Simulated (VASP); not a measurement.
# A single sheet of PtSe2: relaxation and electronic structure

Aim: model a single sheet of PtSe2 by a slab and find how far its highest filled level lies below the vacuum.

Program: VASP 6.6.1. Level of theory: PBE with D3(BJ); plane waves and PAW (Se, Pt). Results are calculated unless marked as measured.

### 1. Set-up

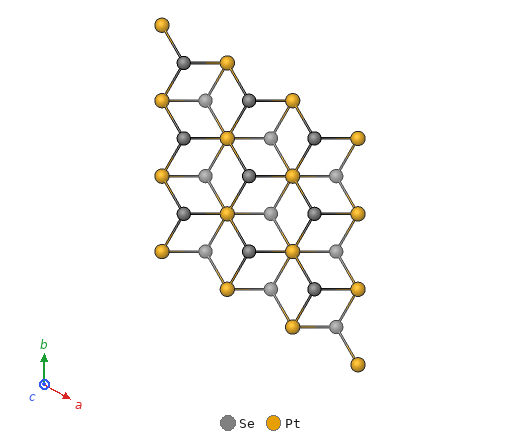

The cell as given, from above (selenium grey, platinum orange). 3×3×1 cells are drawn. Some periodic images of atoms are drawn too.

The cell holds 3 atoms: 2 Se and 1 Pt. Cell: a = 3.724 Å, b = 3.724 Å, c = 17.531 Å, α = 90.0°, β = 90.0°, γ = 120.0°. It derives from PtSe2 (Sudovikovite). 1 sheet cut from a layered arrangement of the crystal. Vacuum lies along c.

### 2. Surface relaxation

All atoms relax at the fixed cell.

INCAR reads:

```
SYSTEM = PtSe2
PREC = Normal
ENCUT = 300
EDIFF = 1E-05
NELM = 120
ISMEAR = 0
SIGMA = 0.05
LREAL = .FALSE.
ALGO = Fast
GGA = PE
IVDW = 12
NBANDS = 17
LASPH = .TRUE.
LORBIT = 11
LWAVE = .FALSE.
LCHARG = .FALSE.
KPAR = 2
IBRION = 2
NSW = 40
ISIF = 2
EDIFFG = -0.03
POTIM = 0.4
MAXMIX = 40
IDIPOL = 3
LDIPOL = .TRUE.
DIPOL = 0.5 0.5 0.5
```

POSCAR reads:

```
PtSe2
1.0
    3.7240000000      0.0000000000      0.0000000000
   -1.8620000000      3.2250786040      0.0000000000
    0.0000000000      0.0000000000     17.5310000000
Se Pt
2 1
Direct
    0.3333333330      0.6666666670      0.5721864130
    0.6666666670      0.3333333330      0.4278135870
    0.0000000000      0.0000000000      0.5000000000
```

KPOINTS reads:

```
Automatic mesh
0
Gamma
9 9 1
0 0 0
```

PAW data sets: Se and Pt (PBE family, release 64).

The run is started by

```
$ mpirun -np 2 vasp_std
```

Log:

```text
[banner, memory and clock lines left out]
running    2 mpi-ranks, on    1 nodes
 distrk:  each k-point on    1 cores,    2 groups
 distr:  one band on    1 cores,    1 groups

 POSCAR found type information on POSCAR SePt
 POSCAR found :  2 types and       3 ions
 LDA part: xc-table for (Slater+PW92), standard interpolation
 POSCAR, INCAR and KPOINTS ok, starting setup
 FFT: planning ... GRIDC
 FFT: planning ... GRID_SOFT
 FFT: planning ... GRID
 WAVECAR not read
 entering main loop
       N       E                     dE             d eps       ncg     rms          rms(c)
DAV:   1     0.129180892731E+03    0.12918E+03   -0.61673E+03   416   0.641E+02
DAV:   2    -0.379510832606E+01   -0.13298E+03   -0.12756E+03   570   0.153E+02
DAV:   3    -0.149326300622E+02   -0.11138E+02   -0.11065E+02   475   0.543E+01
DAV:   4    -0.151133699164E+02   -0.18074E+00   -0.18044E+00   517   0.772E+00
DAV:   5    -0.151164358941E+02   -0.30660E-02   -0.30656E-02   515   0.974E-01    0.129E+01
RMM:   6    -0.144451717989E+02    0.67126E+00   -0.41677E+00   408   0.115E+01    0.703E+00
RMM:   7    -0.142969527301E+02    0.14822E+00   -0.59568E-01   408   0.483E+00    0.329E+00
RMM:   8    -0.142631414251E+02    0.33811E-01   -0.52367E-02   410   0.164E+00    0.461E-01
RMM:   9    -0.142624924123E+02    0.64901E-03   -0.20235E-02   412   0.852E-01    0.165E-01
RMM:  10    -0.142626637367E+02   -0.17132E-03   -0.18798E-03   420   0.262E-01    0.151E-01
RMM:  11    -0.142628181684E+02   -0.15443E-03   -0.53429E-04   422   0.126E-01    0.168E-01
RMM:  12    -0.142642706472E+02   -0.14525E-02   -0.69589E-03   437   0.395E-01    0.598E-01
RMM:  13    -0.142628365464E+02    0.14341E-02   -0.17668E-03   408   0.209E-01    0.295E-01
RMM:  14    -0.142627782270E+02    0.58319E-04   -0.25036E-04   408   0.714E-02    0.209E-01
RMM:  15    -0.142627568279E+02    0.21399E-04   -0.55171E-05   341   0.363E-02    0.188E-01
RMM:  16    -0.142627520233E+02    0.48046E-05   -0.47053E-05   343   0.307E-02
   1 F= -.15160607E+02 E0= -.15160607E+02  d E =-.151606E+02
 curvature:   0.00 expect dE= 0.000E+00 dE for cont linesearch  0.000E+00
 trial: gam= 0.00000 g(F)=  0.276E-01 g(S)=  0.000E+00 ort = 0.000E+00 (trialstep = 0.100E+01)
 search vector abs. value=  0.276E-01
 bond charge predicted
       N       E                     dE             d eps       ncg     rms          rms(c)
DAV:   1    -0.142841512431E+02   -0.21394E-01   -0.88083E-01   420   0.487E+00    0.477E-01
RMM:   2    -0.142860027122E+02   -0.18515E-02   -0.33873E-02   410   0.958E-01    0.607E-01
RMM:   3    -0.142868643621E+02   -0.86165E-03   -0.32289E-03   411   0.343E-01    0.154E-01
RMM:   4    -0.142870524864E+02   -0.18812E-03   -0.66900E-04   410   0.149E-01    0.630E-02
RMM:   5    -0.142870005180E+02    0.51968E-04   -0.24287E-04   407   0.852E-02    0.260E-02
RMM:   6    -0.142869995718E+02    0.94617E-06   -0.10313E-04   393   0.497E-02    0.105E-02
RMM:   7    -0.142870031774E+02   -0.36056E-05   -0.23730E-05   303   0.250E-02
   2 F= -.15181565E+02 E0= -.15181565E+02  d E =-.209582E-01
 trial-energy change:   -0.020958  1 .order   -0.020916   -0.027619   -0.014212
 step:   2.0601(harm=  2.0601)  dis= 0.04756  next Energy=   -15.189056 (dE=-0.284E-01)
 bond charge predicted
       N       E                     dE             d eps       ncg     rms          rms(c)
DAV:   1    -0.142955195137E+02   -0.85199E-02   -0.99389E-01   416   0.517E+00    0.482E-01
RMM:   2    -0.142980444535E+02   -0.25249E-02   -0.33039E-02   408   0.975E-01    0.772E-02
RMM:   3    -0.142984778483E+02   -0.43339E-03   -0.40890E-03   415   0.365E-01    0.431E-02
RMM:   4    -0.142985768892E+02   -0.99041E-04   -0.82184E-04   409   0.168E-01    0.475E-02
RMM:   5    -0.142986065098E+02   -0.29621E-04   -0.17097E-04   393   0.797E-02    0.304E-02
RMM:   6    -0.142986163308E+02   -0.98210E-05   -0.42243E-05   328   0.387E-02
   3 F= -.15189617E+02 E0= -.15189617E+02  d E =-.290105E-01
 curvature:  -1.03 expect dE=-0.270E-04 dE for cont linesearch -0.270E-04
 trial: gam=-0.02987 g(F)=  0.262E-04 g(S)=  0.000E+00 ort = 0.851E-03 (trialstep = 0.121E+01)
 search vector abs. value=  0.250E-07
 reached required accuracy - stopping structural energy minimisation
```

It took 8.2 s on 2 MPI ranks of Intel Xeon 6975P-C (Granite Rapids), shared host; peak memory 0.32 GiB.

Lines that name or quote the potential files are left out of all logs, and their timing lines are given in words.

Parts of OUTCAR (step 2):

```text
ion  position               nearest neighbor table
   1  0.333  0.667  0.572-   3 2.49   3 2.49   3 2.49
   2  0.667  0.333  0.428-   3 2.49   3 2.49   3 2.49
   3  0.000  0.000  0.500-   1 2.49   2 2.49   2 2.49   1 2.49   2 2.49   1 2.49

  LATTYP: Found a hexagonal cell.
 ALAT       =     3.7240000000
 C/A-ratio  =     4.7075725027

 Subroutine GETGRP returns: Found 12 space group operations
 (whereof 12 operations were pure point group operations)

The static configuration has the point symmetry D_3d.

 Found     12 irreducible k-points:

   k-points           NKPTS =     12   k-points in BZ     NKDIM =     12   number of bands    NBANDS=     17

   dimension x,y,z NGX =    16 NGY =   16 NGZ =   80
   dimension x,y,z NGXF=    32 NGYF=   32 NGZF=  160

   ENCUT  =  300.0 eV  22.05 Ry    4.70 a.u.   5.26  5.26 24.76*2*pi/ulx,y,z

   NELECT =      22.0000    total number of electrons

 k-points in reciprocal lattice and weights: Automatic mesh
   0.00000000  0.00000000  0.00000000       0.012
   0.11111111  0.00000000  0.00000000       0.074
   0.22222222  0.00000000  0.00000000       0.074
   0.33333333  0.00000000  0.00000000       0.074
   0.44444444  0.00000000  0.00000000       0.074
   0.11111111  0.11111111  0.00000000       0.074
   0.22222222  0.11111111  0.00000000       0.148
   0.33333333  0.11111111  0.00000000       0.148
   0.44444444  0.11111111  0.00000000       0.074
   0.22222222  0.22222222  0.00000000       0.074
   0.33333333  0.22222222  0.00000000       0.148
   0.33333333  0.33333333  0.00000000       0.025

 Edisp (eV)   -0.89456

 dipolmoment           0.000000      0.000000     -0.000000 electrons x Angstroem

 average (electrostatic) potential at core
       1 -60.5510       2 -60.5510       3 -76.5887

 E-fermi :  -2.2405

 k-point     1 :       0.0000    0.0000    0.0000
  band No.  band energies     occupation
    ...
      7      -5.3204      2.00000
      8      -3.7241      2.00000
      9      -3.0963      2.00000
     10      -2.4859      2.00000
     11      -2.4859      2.00000
     12       0.4906      0.00000
     13       0.4906      0.00000
     14       2.0413      0.00000
     15       2.8156      0.00000
     16       3.1720      0.00000
    ...

 k-point     2 :       0.1111    0.0000    0.0000
  band No.  band energies     occupation
    ...
      7      -5.4116      2.00000
      8      -4.1292      2.00000
      9      -2.8779      2.00000
     10      -2.5673      2.00000
     11      -2.4913      2.00000
     12      -0.2878      0.00000
     13       0.3076      0.00000
     14       2.4676      0.00000
     15       3.0534      0.00000
     16       3.6600      0.00000
    ...

 k-point     3 :       0.2222    0.0000    0.0000
  band No.  band energies     occupation
    ...
      7      -5.5382      2.00000
      8      -4.6318      2.00000
      9      -2.8903      2.00000
     10      -2.7183      2.00000
     11      -2.6638      2.00000
     12      -1.1082      0.00000
     13       0.0951      0.00000
     14       3.1719      0.00000
     15       3.3350      0.00000
     16       3.6604      0.00000
    ...

 Edisp (eV)   -0.89100

  Total      -0.36219    -0.36219    -0.04865     0.00000     0.00000     0.00000
  in kB      -2.75611    -2.75611    -0.37022     0.00000     0.00000     0.00000
  external pressure =       -1.96 kB  Pullay stress =        0.00 kB

  energy-cutoff  :      300.00
  volume of cell :      210.55
      direct lattice vectors                 reciprocal lattice vectors
     3.724000000  0.000000000  0.000000000     0.268528464  0.155034981  0.000000000
    -1.862000000  3.225078604  0.000000000     0.000000000  0.310069962  0.000000000
     0.000000000  0.000000000 17.531000000     0.000000000  0.000000000  0.057041812

 POSITION                                       TOTAL-FORCE (eV/Angst)
 -----------------------------------------------------------------------------------
     -0.00000      2.15005     10.07856        -0.000000      0.000000      0.018437
      1.86200      1.07503      7.45244         0.000000      0.000000     -0.018437
      0.00000      0.00000      8.76550         0.000000      0.000000     -0.000000
 -----------------------------------------------------------------------------------
    total drift:                               -0.000000      0.000000     -0.000000

  FREE ENERGIE OF THE ION-ELECTRON SYSTEM (eV)
  ---------------------------------------------------
  free  energy   TOTEN  =       -15.1896172557 eV

  energy  without entropy=      -15.1896172557  energy(sigma->0) =      -15.18961726

 reached required accuracy - stopping structural energy minimisation

 vacuum level on the upper side and lower side of the slab         3.177         3.177

 total charge
# of ion       s       p       d       tot
------------------------------------------
    1        1.477   2.246   0.056   3.779
    2        1.477   2.246   0.056   3.779
    3        0.676   0.696   7.984   9.356
--------------------------------------------------
tot          3.630   5.188   8.097  16.915

[... 3 further parts left out ...]
```

CONTCAR:

```
PtSe2
   1.00000000000000
     3.7240000000000002    0.0000000000000000    0.0000000000000000
    -1.8620000000000001    3.2250786040000001    0.0000000000000000
     0.0000000000000000    0.0000000000000000   17.5309999999999988
  Se              Pt
     2     1
Direct
     0.3333333329999988    0.6666666670000012    0.5748992819813077
     0.6666666670000012    0.3333333329999988    0.4251007180186923
     0.0000000000000000    0.0000000000000000    0.5000000000000000
```

The gap is read on the k-mesh alone, so it is an upper bound where the band edges lie off the mesh. The run keeps the 12 symmetry operations of its start, so it cannot find a distortion of lower symmetry.

Relaxation path:

```
step  energy less that of the first step (eV)  largest force (eV/Å)
   1                                   0.0000                0.5982
   2                                  -0.0210                0.3078
   3                                  -0.0290                0.0184
```

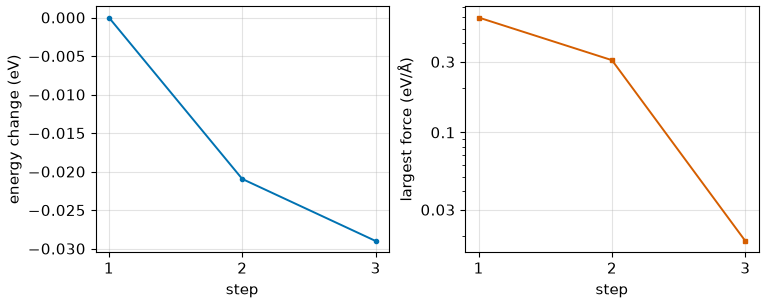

Energy and largest force along the relaxation.

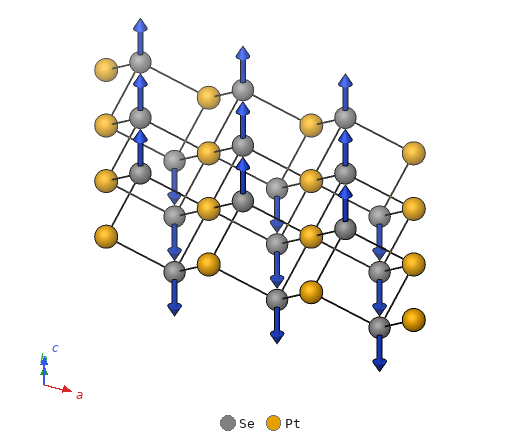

Displacements in the relaxation, exaggerated; the longest in the cell stands for 0.05 Å. 3×3×1 cells are drawn. Some periodic images of atoms are drawn too.

The atoms that moved most (Å):

```
atom     dx     dy      dz  length
 Se1  0.000  0.000   0.048   0.048
 Se2  0.000  0.000  -0.048   0.048
```

The relaxed structure:

```
Se Pt
1.0
     3.72400    0.00000    0.00000
    -1.86200    3.22508    0.00000
     0.00000    0.00000   17.53100
Se Pt
2 1
Direct
  0.33333 0.66667 0.57490
  0.66667 0.33333 0.42510
  0.00000 0.00000 0.50000
```

Numbers from this step:

```yaml
electronic_cycles: 29
electrons: 22
free_energy_toten: -15.19 eV
fermi_energy: -2.240 eV
metallic: no
dipole_moment: 0, 0, 0 e·Å
gap_on_the_k_mesh: 1.378 eV
least_direct_gap_on_the_k_mesh: 1.556 eV
```

The run ended after 3 ionic steps, 0.029 eV below its first step, once the forces on the free atoms met EDIFFG = -0.03.

(Continued in part 2 of 2.)

[Lines on the potential files, build, host, timing and source positions are cut from VASP's logs without a mark.]

[Logs are printed without paths, hosts, clocks, repeated set-up lines and the standing remarks that a program may print on its own settings, such as how far it seeks lower states.]

[Hosts, paths, dates, database ids (printed as entryN), source tags and the programs' standing remarks are cut or masked in the printed files.]

[Runs that stopped without an error message from VASP are left out.]

[In band tables of VASP the shares of atoms and orbitals are scaled to a sum of 1 inside the atoms' spheres.]
